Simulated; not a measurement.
# The (110) face of fcc Pd (8-atom slab): surface electronic structure, part 2 of 4

Aim: the bands that angle-resolved photoemission would see on the (110) face of fcc Pd (8-atom slab), and the vacuum level.

DFT, PBE, plane-wave PAW, default files, scalar-relativistic (the session's first sound run).

So far, work function, upper face (eV): step 3 (relaxation) 4.77.

## Step 4: Layer-resolved bands, DOS and potential

This is the main run. States are solved along the surface zone's path and weighed by where they lie along the normal, since photoemission sees the top layers.

input.yaml reads:

```yaml
crystal:
  lattice:
    - [3.893, 0.0, 0.0]
    - [0.0, 2.7527666992, 0.0]
    - [0.0, 0.0, 23.6346834471]
  atoms:
    - { symbol: Pd, position: [1.0, 0.0, 0.7058062962] }
    - { symbol: Pd, position: [0.5, 0.5, 0.6505229055] }
    - { symbol: Pd, position: [1.0, 0.0, 0.5894327341] }
    - { symbol: Pd, position: [0.5, 0.5, 0.529117871] }
    - { symbol: Pd, position: [1.0, 0.0, 0.470882129] }
    - { symbol: Pd, position: [0.5, 0.5, 0.4105672659] }
    - { symbol: Pd, position: [1.0, 0.0, 0.3494770945] }
    - { symbol: Pd, position: [0.5, 0.5, 0.2941937038] }
kpoints:
  mp_grid: { grid: [10, 14, 1] }
scf:
  occupations: { method: fermi_dirac, width: 0.05 }
  n_extra_bands: 9
hamiltonian:
  xc: pbe
  pseudopotentials: { kind: paw }
output:
  forces: true
  write_potential: true
  volumetric_format: []
  dos:
    projected: true
    de: 0.05
    e_range: [-30, 12]
    method: { smearing: { sigma: 0.15, scheme: gaussian } }
  eigenstates:
    kpoints:
      - [0.5, 0.0, 0.0]
      - [0.45, 0.0, 0.0]
      - [0.4, 0.0, 0.0]
      - [0.35, 0.0, 0.0]
      - [0.3, 0.0, 0.0]
      - [0.25, 0.0, 0.0]
      # [... 40 more points ...]
      - [0.5, 0.07142857, 0.0]
      - [0.5, 0.03571429, 0.0]
    e_range: [-8.0, 4.0]
    unfold:
      supercell_matrix: [[1, 0, 0], [0, 1, 0], [0, 0, 1]]
      layers:
        axis: 3
        edges: [0.124951, 0.380023, 0.41417, 0.58583, 0.619977, 0.875049]
```

The run is started by

```
> dft run input.yaml --threads 8 --pin off --max-ram 20480MiB --backend cpu --events-out ev --progress --plain --runs-dir out
```

Numbers of over 12 decimals in the logs are rounded to 6 here.

What it wrote:

```text
[...]
Crystal: 8 atoms, lattice volume = 253.282 Å³
Basis set: ecut = 420 eV, 4959 PW (Γ), exchange–correlation on 54×40×320 points (8 copies of the dense FFT grid, shifted against one another)
Bands: 81, of which v1, the nominal top of the filled ones, is band 72 counted from 1 (71 counted from 0)
Symmetry: 8 space group operations
[...]
k-points: 48 of 140
[...]
SCF iter   1: F=—  HF=-55780.734265 eV  |F-HF|=—  |Δ(HF+E_count)|=         —  Δρ=1.35e-2  dr2=3.98e0  ethr=1.77e-3  ⟨swp⟩=6.7  Hψ=14623  notcnv=0  defer=10
[...]
SCF iter  11: F=-55780.687446 eV  HF=-55780.687446 eV  |F-HF|=1.99e-8  |Δ(HF+E_count)|=   4.18e-8  Δρ=3.58e-6  dr2=6.46e-8  ethr=6.94e-11  ⟨swp⟩=10.0  Hψ=25757  notcnv=0
SCF 1 converged in 11 iterations: F = -55780.687446 eV  dr2 = 6.46e-8
[...]
SCF converged after 11 iterations
Free energy (F): -55780.687446 eV
[...]
Internal energy: -55780.525755 eV  (E = F + TS)
E sigma→0 (E₀):  -55780.606601 eV
Entropy (-TS):   -0.161691 eV (-20.211 meV/atom)
Fermi energy:    6.663778 eV
[...]
--- Forces (eV/Å), atoms counted from 1 ---
  atom   1  Pd     0.00000000     0.00000000    -0.00189734
  atom   2  Pd     0.00000000     0.00000000     0.01768230
  atom   3  Pd    -0.00000000     0.00000000    -0.01722467
  atom   4  Pd     0.00000000     0.00000000     0.15371755
  atom   5  Pd     0.00000000     0.00000000    -0.15371755
  atom   6  Pd    -0.00000000     0.00000000     0.01722467
  atom   7  Pd     0.00000000     0.00000000    -0.01768230
  atom   8  Pd     0.00000000     0.00000000     0.00189734
  max |Σ_I F_I| component: 9.54e-18 eV/Å
--- Band table (eV; the first three rows and the last of 48) ---
  k-point 0: bands = [... 68 lower, 6.0742, 6.2865, 6.4663, 6.5405, 6.5962, 6.7955, 6.8571, 6.9162, ... 5 higher]
  k-point 1: bands = [... 68 lower, 6.1233, 6.2268, 6.4237, 6.4675, 6.5778, 6.7369, 6.8992, 6.9149, ... 5 higher]
  k-point 2: bands = [... 68 lower, 6.0703, 6.1256, 6.3639, 6.3655, 6.4242, 6.8163, 6.9360, 7.0626, ... 5 higher]
  k-point 47: bands = [... 68 lower, 6.7144, 6.7144, 6.8096, 6.8096, 8.5892, 8.5892, 10.2297, 10.2297, ... 5 higher]
```

Elapsed: 16 s, on 8 threads of Arm Neoverse V2, shared host; peak memory 1.5 GiB; 2.1 min of CPU time.

This step gave:

```yaml
free_energy: -55780.6874 eV
energy_at_zero_smearing: -55780.6066 eV
smearing_term_ts: 0.1617 eV
fermi_energy: 6.664 eV
share_of_occupied_states_in_no_projected_shell: 0.0621 of the occupied states in the window
dos_at_the_fermi_level: 19.35 states/eV/cell
work_function_upper_face: 4.770 eV
work_function_lower_face: 4.770 eV
```

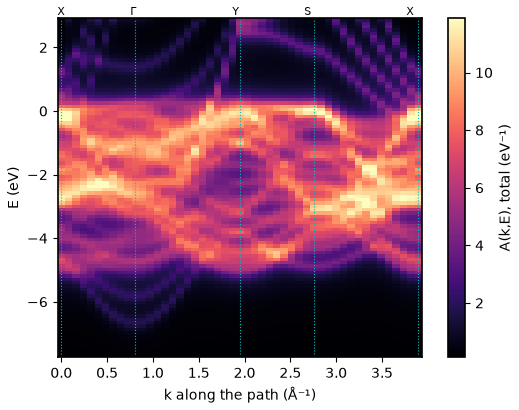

A(k,E), total over k along the path and E. Zero: Fermi level.

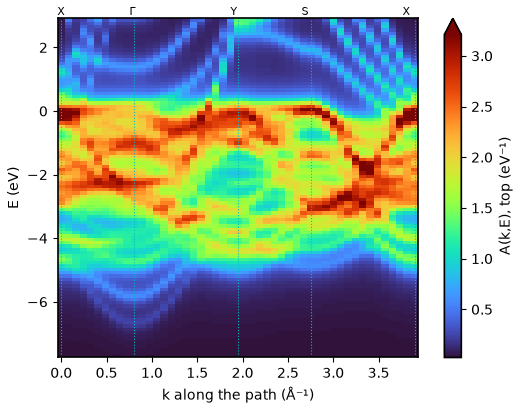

A(k,E), top over k along the path and E. Zero: Fermi level.

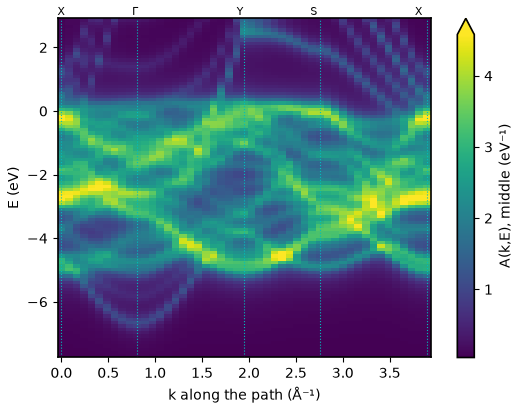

A(k,E), middle over k along the path and E. Zero: Fermi level.

Peaks of A(k,E) at the labelled points: for each region the eleven nearest the zero at most, each over 6 % of that point's highest, and the highest may be left out; weight and spread sum the levels within three half widths or 0.3 eV, so near peaks share levels. Peaks of the spectral function, the first 40 of 111 rows:

```
point  weight on  E (eV)  A (1/eV)  weight near the peak  rms spread of levels (eV)
    X      total    -4.7     7.399                     6                      0.164
    X      total      -4     5.354                     4                      0.163
    X      total   -3.72     5.364                     4                      0.163
    X      total   -2.72     11.63                    12                      0.241
    X      total   -1.86     9.499                    12                      0.387
    X      total    -1.4     8.463                    10                      0.326
    X      total   -0.18     13.47                    12                      0.194
    X      total    0.44     5.593                     8                      0.246
    X      total    1.24     3.936                     2                          0
    X        top   -4.66     1.515                 1.036                      0.147
    X        top   -4.02     1.748                 1.672                      0.337
    X        top    -2.8     2.427                  2.75                      0.262
    X        top   -2.38       2.5                 3.838                      0.404
    X        top   -1.86     2.563                 3.462                      0.393
    X        top   -1.42     2.402                 2.786                      0.316
    X        top   -0.12     3.767                 3.176                      0.175
    X        top    1.24      1.11                 0.568                          0
    X     middle   -4.96     2.934                 2.846                       0.17
    X     middle   -4.72     3.076                 2.846                       0.17
    X     middle    -3.7     2.095                 1.182                      0.131
    X     middle   -2.68      4.78                 4.407                      0.207
    X     middle   -1.86     3.309                 3.565                      0.364
    X     middle   -1.44     2.591                 3.236                      0.334
    X     middle   -1.04     2.237                 2.704                      0.383
    X     middle   -0.22     4.777                 4.106                      0.186
    X     middle    0.46     1.865                 1.498                      0.242
    X     middle    1.22     1.156                 0.567                          0
    Γ      total   -6.66     1.887                     1                          0
    Γ      total   -5.82     2.159                     1                          0
    Γ      total   -4.72     5.883                     5                      0.251
    Γ      total   -3.88     4.997                     5                       0.33
    Γ      total   -3.18     7.537                     9                      0.341
    Γ      total    -2.6     10.13                    11                      0.294
    Γ      total   -1.34     9.217                    13                      0.375
    Γ      total   -1.02      9.81                    11                      0.298
    Γ      total   -0.12     7.703                     8                      0.272
    Γ      total    1.38     2.046                     1                          0
    Γ        top   -5.82     0.589                 0.298                          0
    Γ        top   -4.72     1.348                 1.151                      0.248
    Γ        top   -4.22     1.139                 1.711                      0.402
```

The DOS has structure finer than the step of the table below, so its rows give means over 1 eV, whole bins alone (the curve runs from -8.47 to 2.62 eV). Peaks (eV: height): total -4.2: 15.8, -2.3: 21.7, -0.2: 21.8; Pd 4d -4.2: 15.1, -2.3: 20.6, -0.2: 21.0; Pd 5p* -4.7: 1.33, 0.2: 1.56, 1.8: 2.51, 2.4: 2.17; Pd 5s -4.6: 0.0645.

* holds the states left over by the projection beside any projected weight of its own. DOS against E, zero at the Fermi level; means over each step; values in states/eV/cell:

```
E (eV)   total    Pd 4d  Pd 5p*    Pd 5s
    -7  0.0663  0.00107  0.0653   1.1e-6
    -6   0.593   0.0628   0.530   1.9e-4
    -5    5.65     4.59    1.03   0.0313
    -4    13.7     13.1   0.637   0.0409
    -3    16.0     15.3   0.693   0.0102
    -2    17.5     16.6   0.871  0.00580
    -1    16.4     15.6   0.800  0.00498
     0    14.4     13.3    1.11  0.00480
     1    2.03    0.535    1.50  0.00256
     2    2.27    0.286    1.98  0.00125
```

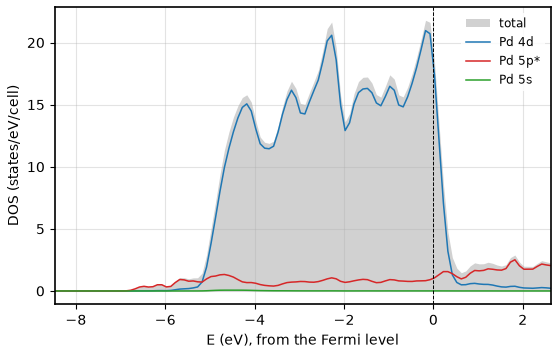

DOS against E.

Sums over each group's atoms; a table of it gives point samples, which can step over narrow peaks. DOS of the group against E, zero at the Fermi level; 7 of 10 lines; values in states/eV:

```
E (eV)  other layers: Pd 4d  middle: Pd 4d  layer 1: Pd 4d  layer 3: Pd 4d  layer 2: Pd 4d  other layers: Pd 5s  middle: Pd 5s
    -7               1.6e-5         2.3e-5          5.5e-6          4.7e-6          6.0e-6               2.7e-8              0
    -6               0.0129        0.00702         0.00354         0.00415         0.00522               2.1e-5         2.6e-5
    -5                0.961           1.46           0.113           0.553           0.296              0.00790         0.0127
    -4                 4.97           3.58           0.909            2.14            1.91               0.0167        0.00768
    -3                 5.56           3.80            1.76            1.60            2.20              0.00382        0.00132
    -2                 5.36           3.26            2.14            1.58            1.64              0.00174         9.0e-4
    -1                 6.21           3.57            2.59            1.90            1.73              0.00204        0.00147
     0                 6.79           4.29            2.30            2.24            2.25              0.00201        0.00137
     1                0.211          0.158          0.0659          0.0714          0.0734               9.5e-4         7.8e-4
     2               0.0950         0.0723          0.0271          0.0342          0.0337               3.7e-4         3.8e-4
```

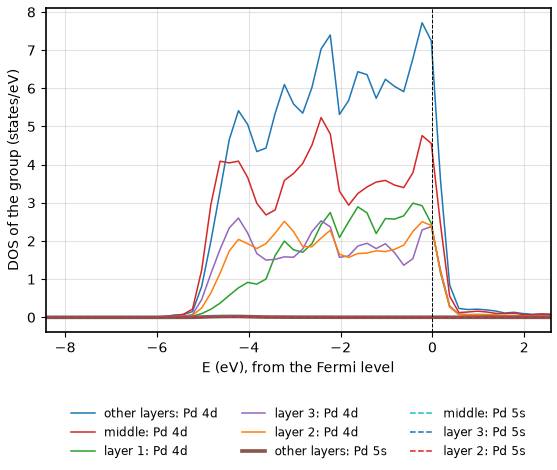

DOS of the group, plotted against E.

This run's widths, added to any smearing of the DOS itself: Gaussian 0.15 eV, Lorentzian 0.05 eV plus 0.03 an eV of depth. Table of intensity by binding energy, zero at the Fermi level; values in % of the maximum within 13 eV:

```
binding energy (eV)  21.2 eV  40.8 eV  600 eV  1486.7 eV  8047.8 eV
                 -1    0.959    0.956   0.959      0.959      0.963
                  0     52.4     51.9    52.4       52.5       52.5
                  1     83.0     83.8    82.9       82.8       83.0
                  2     76.6     76.9    76.5       76.5       76.7
                  3     76.3     75.0    76.4       76.6       76.8
                  4     65.6     61.6    66.1       66.5       67.2
                  5     20.3     17.8    20.4       20.7       22.0
                  6     1.68     1.46    1.61       1.67       2.12
                  7    0.597    0.551   0.592      0.600      0.656
                  8    0.335    0.316   0.336      0.338      0.351
```

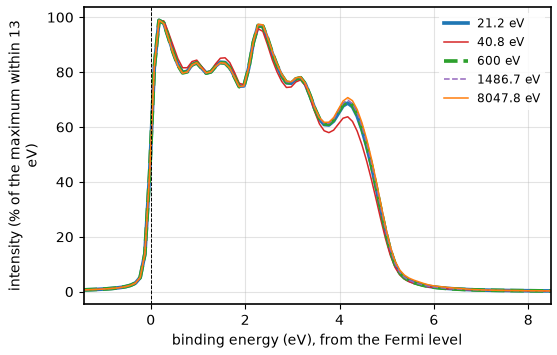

Intensity against binding energy.

Maxima picked by a test of local sharpness, so broad peaks and shoulders can be missing; peaks within 0.45 eV of a curve's cut are left out. Valence peaks, by row:

```
photon energy (eV)  binding energy (eV)  height (% of the maximum within 13 eV)  main shell  its share (%)
              21.2                 4.15                                   68.77       Pd 4d          99.69
              21.2                 3.15                                    78.1       Pd 4d          99.73
              21.2                  2.3                                   97.62       Pd 4d          99.71
              21.2                  1.5                                   83.78       Pd 4d          99.69
              21.2                 0.95                                   83.73       Pd 4d          99.69
              21.2                  0.2                                     100       Pd 4d          99.76
              40.8                 4.15                                   63.88       Pd 4d          99.97
              40.8                 3.15                                   77.29       Pd 4d          99.98
              40.8                  2.3                                   96.34       Pd 4d          99.98
              40.8                 1.55                                   85.42       Pd 4d          99.98
              40.8                 0.95                                   84.67       Pd 4d          99.98
              40.8                  0.2                                     100       Pd 4d          99.98
               600                 4.15                                    69.3       Pd 4d          99.86
               600                 3.15                                   78.18       Pd 4d          99.89
               600                  2.3                                   97.73       Pd 4d          99.89
               600                  1.5                                   83.56       Pd 4d          99.88
               600                 0.95                                   83.58       Pd 4d          99.88
               600                  0.2                                     100       Pd 4d          99.91
              1487                 4.15                                   69.83       Pd 4d          99.72
              1487                 3.15                                   78.26       Pd 4d          99.79
              1487                  2.3                                   97.88       Pd 4d          99.78
              1487                  1.5                                   83.42       Pd 4d          99.77
              1487                 0.95                                    83.5       Pd 4d          99.77
              1487                  0.2                                     100       Pd 4d          99.82
              8048                  4.2                                   70.74       Pd 4d          97.95
              8048                 3.15                                   78.46       Pd 4d          98.75
              8048                  2.3                                   98.15       Pd 4d          98.74
              8048                  1.5                                   83.55       Pd 4d          98.65
              8048                 0.95                                   83.66       Pd 4d          98.67
              8048                  0.2                                     100       Pd 4d          98.98
```

The planar mean, electrostatic potential oscillates, so the rows of the table below give means over windows of 1.48 Å about each position, cut where the curve ends. Its maxima inside the range that stand out by 2 % of the span (Å: eV): 7.5: -7.74, 9.0: -5.84, 10.5: -6.22, 11.8: -6.88, 13.1: -6.22, 14.6: -5.84, 16.1: -7.74. Its minima: 6.9: -9.96, 8.3: -10.4, 9.7: -10.2, 11.1: -10.3, 12.6: -10.3, 13.9: -10.2, 15.4: -10.4, 16.7: -9.96.

From the Fermi level. Planar mean, electrostatic potential against z; means over each step:

```
z (Å)  planar mean, electrostatic potential (eV)
 0.74                                       4.77
 2.22                                       4.77
 3.70                                       4.76
 5.18                                       4.28
 6.66                                      -5.46
 8.14                                      -8.55
 9.62                                      -7.96
11.10                                      -8.23
12.58                                      -8.21
14.06                                      -7.96
15.54                                      -8.61
17.02                                      -5.11
18.50                                       4.34
19.98                                       4.76
21.46                                       4.77
22.94                                       4.77
```

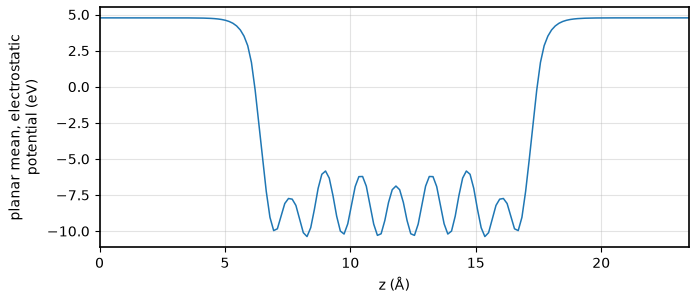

Planar mean, electrostatic potential against z.

Shapes are the site's partial DOS without matrix elements, which overweights lines from ligand s bands. Intensity, Pd L-beta2 against emission energy less the core level's binding energy, zero at the Fermi level; read off at these points:

```
emission energy less the core level's binding energy (eV)  intensity, Pd L-beta2 (% of the unpolarised maximum)
                                                       -8                                                  9.02
                                                       -7                                                  14.3
                                                       -6                                                  25.8
                                                       -5                                                  49.2
                                                       -4                                                  76.6
                                                       -3                                                  94.4
                                                       -2                                                  99.9
                                                       -1                                                  91.1
                                                        0                                                  63.9
                                                        1                                                  32.6
```

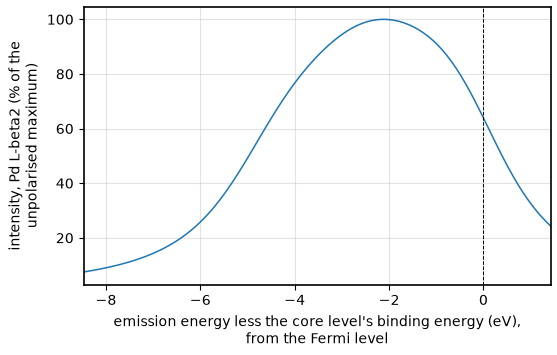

Intensity, Pd L-beta2 against emission energy less the core level's binding energy.

Sums over each group's atoms; left-over states aren't shared out by site. Site centres, by row:

```
       group  element  shell  occupied states  centre of occupied part (eV)  centre up to the window's top (eV)
     layer 1       Pd     5s         0.008981                        -3.446                              -3.151
     layer 1       Pd     4d            9.372                        -1.874                               -1.75
     layer 2       Pd     5s          0.01258                         -3.71                              -3.426
     layer 2       Pd     4d            9.339                        -2.366                              -2.208
     layer 3       Pd     5s          0.01306                        -4.031                              -3.723
     layer 3       Pd     4d            9.326                        -2.486                              -2.318
      middle       Pd     5s          0.02649                        -4.052                              -3.748
      middle       Pd     4d            18.66                        -2.462                              -2.295
other layers       Pd     5s          0.03462                        -3.763                              -3.466
other layers       Pd     4d            28.04                        -2.241                              -2.092
```

Window up to 2.6 eV. Shell moments, by row:

```
element  shell  occupied states an atom  centre of occupied part (eV)  rms width of occupied part (eV)  centre up to the window's top (eV)  rms width up to the window's top (eV)
     Pd    5p*                   0.6311                        -3.165                            1.861                             -0.9358                                   2.74
     Pd     4d                    9.342                        -2.296                            1.405                              -2.143                                  1.505
```

The spectra weight each projected shell by its atomic cross section (Dirac–Hartree–Slater) and angular factor, for linear light with the analyser at 10° from the polarisation. Broadening, on top of any smearing of the DOS itself: a Gaussian of 0.15 eV and a Lorentzian of 0.05 eV plus 0.03 times the binding energy (full widths), Fermi edge at 300 K. Each atom is damped by exp[−depth/(λ cos θ)], θ = 30° from the normal, λ from the universal curve. Curves are cut 10 eV under the photon energy, above any shell that the free atom's threshold puts out of reach, or at the lower edge of the window: 8.5 eV at 21.2 eV, 8.5 eV at 40.8 eV, 8.5 eV at 600 eV, 8.5 eV at 1486.7 eV and 8.5 eV at 8047.8 eV. A star in tables and legends marks shells that hold the states left over by the projection (6.2 % of the filled ones), a stand-in for orbitals that the files don't project on. Dipole terms alone, which is rough above 3 keV; no background, satellites or final-state effects.

How the area divides among the shells (%):

```
 shell  21.2 eV  40.8 eV  600 eV  1486.7 eV  8047.8 eV
Pd 5p*      0.4      0.0     0.1        0.3        1.6
 Pd 4d     99.6    100.0    99.8       99.7       98.2
```

(Part 2 of 4 ends here.)

[Logs are printed without paths, hosts, clocks, repeated set-up lines and the standing remarks that a program may print on its own settings, such as how far it seeks lower states.]

[Hosts, paths, dates, database ids (printed as entryN), source tags and the programs' standing remarks are cut or masked in the printed files.]

[Maps of the electrostatic potential energy from the program leave out the sawtooth potential of an applied field or a dipole correction, so their vacuum need not be flat; work functions include it.]
